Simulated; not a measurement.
# C₂H₂FNO: Born-Oppenheimer dynamics

What does C₂H₂FNO do in its first 25 fs with a Nosé-Hoover thermostat, with the temperature set to 1500 K?

Computed with an electronic-structure code, Gaussian basis. Level: BLYP/6-31G*.

## 1. Structure used throughout

The geometry comes from an earlier relaxation with PBE0-D4 in a triple-zeta def2 set; it is a stationary point, not always the lowest conformer.

7 atoms, charge 0, spin multiplicity 1.

Atoms are counted from 1 here; the program's logs count them from 0.

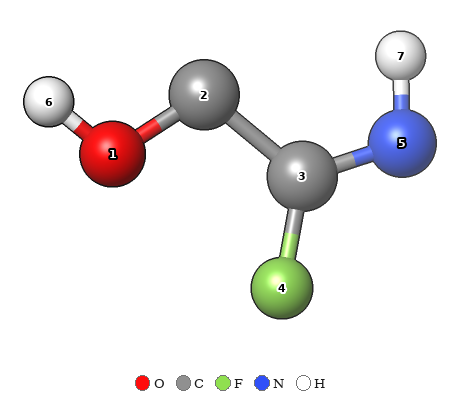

The geometry (oxygen red, carbon grey, fluorine green, nitrogen blue, hydrogen white); atoms are numbered from 1 in the order of the file.

## 2. The run

in.yaml

```yaml
crystal:
  periodic: [false, false, false]
  atoms:
    - {symbol: O, position_ang: [-1.500868, 0.242552, 0.585409]}
    - {symbol: C, position_ang: [-0.216970, 0.422312, 0.625451]}
    - {symbol: C, position_ang: [0.393504, -0.331263, -0.513801]}
    - {symbol: F, position_ang: [-0.411395, -1.011868, -1.327564]}
    - {symbol: N, position_ang: [1.627985, -0.344176, -0.727387]}
    - {symbol: H, position_ang: [-1.901681, 0.727523, 1.320215]}
    - {symbol: H, position_ang: [2.070623, 0.227021, -0.008026]}
basis:
  gaussian: {orbitals: "6-31G*"}
hamiltonian: {xc: {name: BLYP}}
md: {timestep: 0.5 fs, n_steps: 50, ensemble: nvt_nose_hoover, temperature: 1500, initial_velocities: maxwell_boltzmann, seed: 682}
```

On the command line:

```
$ dft run in.yaml --threads 2 --pin off --events-out ev --progress --plain --max-ram 4352MiB
```

What it wrote, cut to the lines that bear on the results:

```text
Functional definition: BLYP
  name "BLYP"
  cite "Becke, Phys. Rev. A 38, 3098 (1988) doi:10.1103/PhysRevA.38.3098"
  cite "Lee, Yang & Parr, Phys. Rev. B 37, 785 (1988) doi:10.1103/PhysRevB.37.785"
[...]
853 factors; their error is unknown
[...]
mean field -8355.08974351 eV, -307.0438847909 hartree, gradient 8.3e-6 eV, S^2 0.000000; 0 other end points of the search recorded, 0 dependent functions left out
[...]
reference -8355.08996872 eV, -307.0438930671 hartree; 19, 19 occupied and 60, 60 virtual orbitals, 853 factors
md step     0: t =     0.00 fs  T =  1500.0 K  F+E_penalty+E_count = -8355.08974351 eV  E_kin = 0.969450 eV  conserved = -8354.12029352 eV  (32 SCF iters)
[...]
md step    12: t =     6.00 fs  T =  1058.5 K  F+E_penalty+E_count = -8354.80259225 eV  E_kin = 0.684105 eV  conserved = -8354.11899409 eV  (33 SCF iters)
[...]
md step    24: t =    12.00 fs  T =   880.2 K  F+E_penalty+E_count = -8354.68280901 eV  E_kin = 0.568861 eV  conserved = -8354.11672532 eV  (35 SCF iters)
[...]
md step    36: t =    18.00 fs  T =   664.7 K  F+E_penalty+E_count = -8354.53974788 eV  E_kin = 0.429587 eV  conserved = -8354.11591877 eV  (35 SCF iters)
[...]
md step    48: t =    24.00 fs  T =   786.3 K  F+E_penalty+E_count = -8354.61230235 eV  E_kin = 0.508179 eV  conserved = -8354.11531710 eV  (34 SCF iters)
[...]
md step    49: t =    24.50 fs  T =   838.7 K  F+E_penalty+E_count = -8354.64604801 eV  E_kin = 0.542054 eV  conserved = -8354.11571990 eV  (34 SCF iters)
[...]
md step    50: t =    25.00 fs  T =   915.1 K  F+E_penalty+E_count = -8354.69548214 eV  E_kin = 0.591401 eV  conserved = -8354.11639428 eV  (56 SCF iters)
Total energy: -8354.69570480 eV, -307.0294041353 hartree
Atom 0 at    -1.562732     0.278055     0.803049 Å, force     1.240720    -0.086884    -0.816689 eV/Å
Atom 1 at    -0.245274     0.544585     0.548628 Å, force    -0.875554    -0.634409    -0.000281 eV/Å
Atom 2 at     0.395485    -0.390935    -0.583545 Å, force    -2.753696     1.211642     1.789172 eV/Å
Atom 3 at    -0.349684    -1.079767    -1.483631 Å, force    -0.100179     0.181906    -0.137120 eV/Å
Atom 4 at     1.636222    -0.352314    -0.670228 Å, force     3.396653    -0.031055     1.703820 eV/Å
Atom 5 at    -1.864590     0.932721     1.484119 Å, force     0.253469    -0.160794    -0.114799 eV/Å
Atom 6 at     2.051518     0.105210     0.267368 Å, force    -1.161413    -0.480406    -2.424103 eV/Å
Dipole moment:    -0.387478     0.277728     0.525142 e Å
```

Wall time 42 s (2 threads of Arm Neoverse V2, shared host).

## 3. Frames and traces

One row in 4; energies are counted from the first frame:

```
time (fs)  T (K)  potential (meV)  conserved (meV)  O1–C2 (Å)
      0.0   1500              0.0             0.00      1.297
      2.0   1064            285.9             3.96      1.252
      4.0    748            491.7             5.49      1.231
      6.0   1058            287.2             1.30      1.243
      8.0    917            383.1             5.01      1.283
     10.0   1099            261.8             0.82      1.336
     12.0    880            406.9             3.57      1.389
     14.0    568            611.2             5.32      1.433
     16.0    755            488.2             2.49      1.462
     18.0    665            550.0             4.38      1.473
     20.0    846            431.9             2.12      1.463
     22.0    892            405.7             3.29      1.436
     24.0    786            477.4             4.98      1.393
```

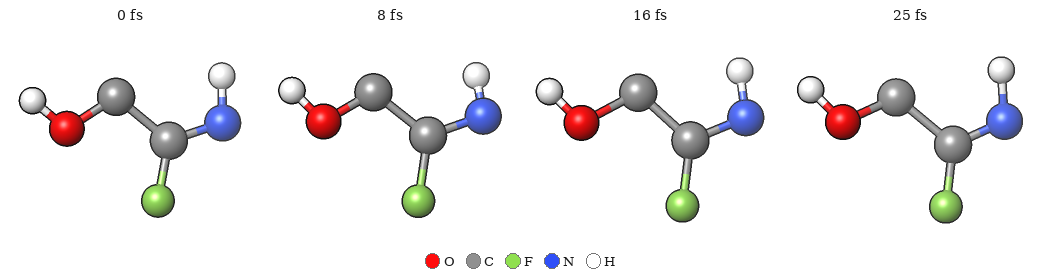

Four frames; sticks are those of the first frame.

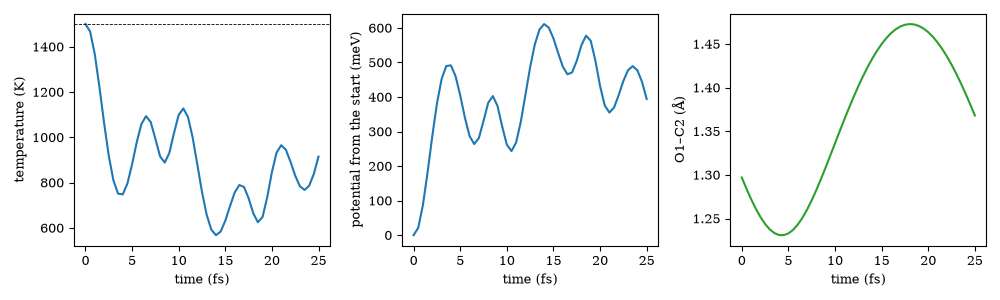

Temperature (the set value dashed), potential energy and the bond that swings most.

Positions (Å) and forces (eV/Å) at 25.0 fs:

```xyz
7

O    -1.563    0.278    0.803    1.241   -0.087   -0.817
C    -0.245    0.545    0.549   -0.876   -0.634    0.000
C     0.395   -0.391   -0.584   -2.754    1.212    1.789
F    -0.350   -1.080   -1.484   -0.100    0.182   -0.137
N     1.636   -0.352   -0.670    3.397   -0.031    1.704
H    -1.865    0.933    1.484    0.253   -0.161   -0.115
H     2.052    0.105    0.267   -1.161   -0.480   -2.424
```

## 4. What came out

| quantity | value |
| --- | --- |
| length | 50 steps of 0.5 fs |
| temperature, first and last frame | 1500, 915 K |
| temperature, second half | mean 759 K, from 568 to 965 K |
| swing of the potential | 611 meV |
| largest change of the conserved energy | 6.07 meV |
| range of O1–C2 | 1.231 to 1.473 Å |

**Reading.** From 1500 K at the start the temperature swings between 568 and 1500 K: with 7 atoms it has no steady value yet; starting near a minimum, about half of the kinetic energy flows into the potential. The conserved energy moves by 6.07 meV, 1.0 % of the potential's swing, so the step is short enough for this stretch. O1–C2 swings most, by 0.24 Å; no bond breaks. A run of 25 fs gives no averages.
